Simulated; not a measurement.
# ZnS: projected density of states

ZnS, hexagonal, space group P6₃mc (No. 186), a = 3.811 Å and c = 6.234 Å. A PBE calculation by the program (a plane-wave cutoff of 420 eV and 12 × 12 × 4 k-points); the density of states was taken on 12 × 12 × 8 k-points. Zero is the top of the valence band. Bands go on below the plot. Much of the empty weight without a curve is what the projection leaves unassigned; the run counts them as Zn 4p, though other empty shells have a part in them.

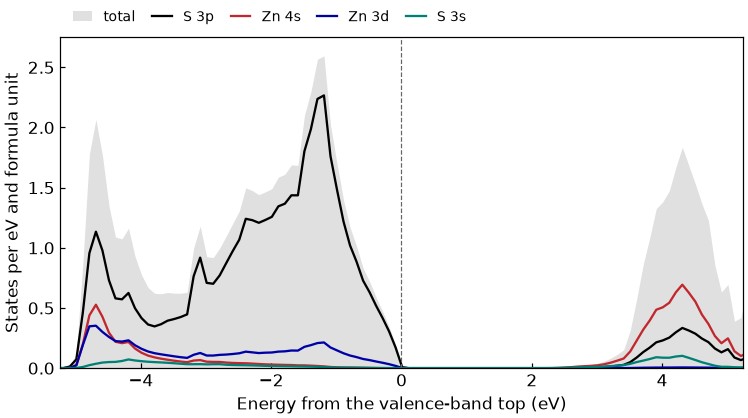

The uppermost 1 eV of the filled states is mainly S 3p (87 %). The gap is 2.2 eV wide. The highest peak of filled states in the plot, at about −1.2 eV, is mainly S 3p (87 %).

PBE as a rule gives too small a gap.

Measured cost: 23 s on 2 threads of Arm Neoverse V1, shared host (SCF, bands and DOS, PBE, ZnS, 4 atoms, k-mesh 12×12×4, cutoff 420 eV, dense mesh 12×12×8).
